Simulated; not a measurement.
# Trilayer ZrSeS: bands and energy distribution curves

Three sheets of ZrSeS, cut from the crystal (space group P3m1), with relaxed atoms (a = 3.750 Å in the plane). On the left, the states along lines of the zone; on the right, cuts at fixed wave vector, each scaled to its own maximum. Computed with LDA (a plane-wave cutoff of 420 eV and 12 × 12 × 1 k-points). Zero is the highest filled state on the path.

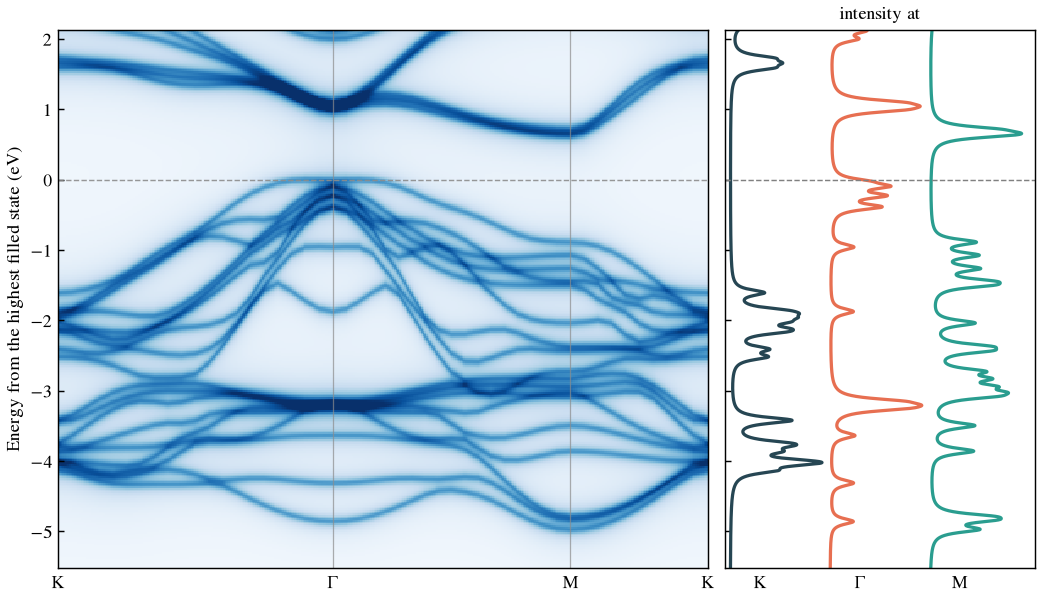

**At which energies does the curve at Γ peak, counting down from zero?** At −0.09, −0.23 and −0.39 eV (and deeper ones).

**Is this a metal or does it have a gap?** The highest filled state on the path lies between Γ and K, about 10 % of the way from Γ, the lowest empty one at M: an indirect gap of 0.63 eV, with 1.02 eV for the smallest vertical step, at Γ.

For this picture levels are drawn 100 meV wide (full width at half height), and joined by number between the computed points, so a crossing can look like a narrow gap; dark means much weight. Kohn–Sham levels stand in for the energies that photoemission would measure, and matrix elements, which fade or hide some bands in a real spectrum, are left out. Photoemission itself sees only the part below zero. Whether ZrSeS takes this crystal structure at room conditions isn't tested here. Gaps from this functional are too small as a rule. Spin–orbit coupling is left out.

Cost of the run (SCF, states at listed k-points, fields at the nuclei and DOS, LDA, ZrSeS, 9 atoms, k-mesh 12×12×1, cutoff 420 eV): 47 s of wall time on 4 threads of Arm Neoverse V2, shared host.
